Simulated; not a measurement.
# YbMg₂Bi₂ seen along its three axes

YbMg₂Bi₂, trigonal, space group P3̄m1 (No. 164), a = 4.734 Å and c = 7.431 Å. This is the relaxed structure, by PBEsol.

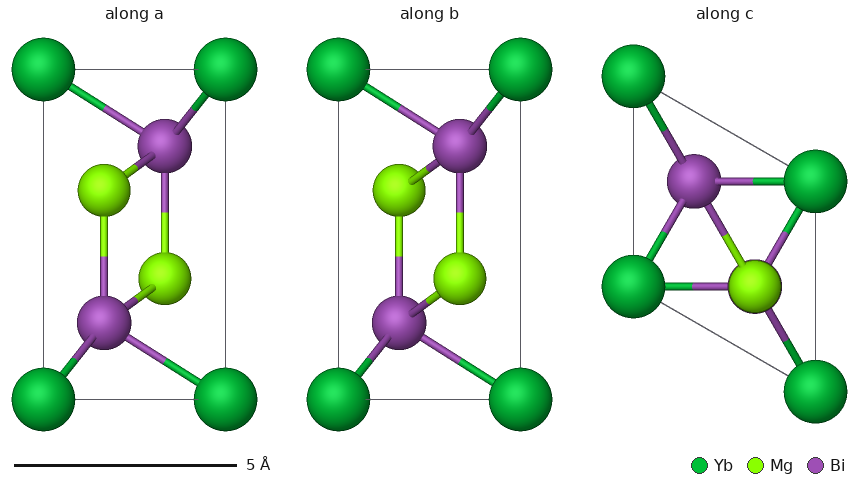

Down c the outline of the cell is a rhombus with angles of 60° and 120°, 4.73 Å on a side. The other two views show the cell's height c = 7.43 Å.

Atoms that lie behind one another merge in such a view: the 12 balls drawn show at 8 places down a, 8 places down b and 6 places down c.

Cost of the run (cell relaxation, PBEsol, spin-orbit, YbMg2Bi2, 5 atoms, k-mesh 12×12×6, cutoff 600 eV): 2.9 min of wall time on 4 threads of AMD EPYC 9R45 (Zen 5), shared host.
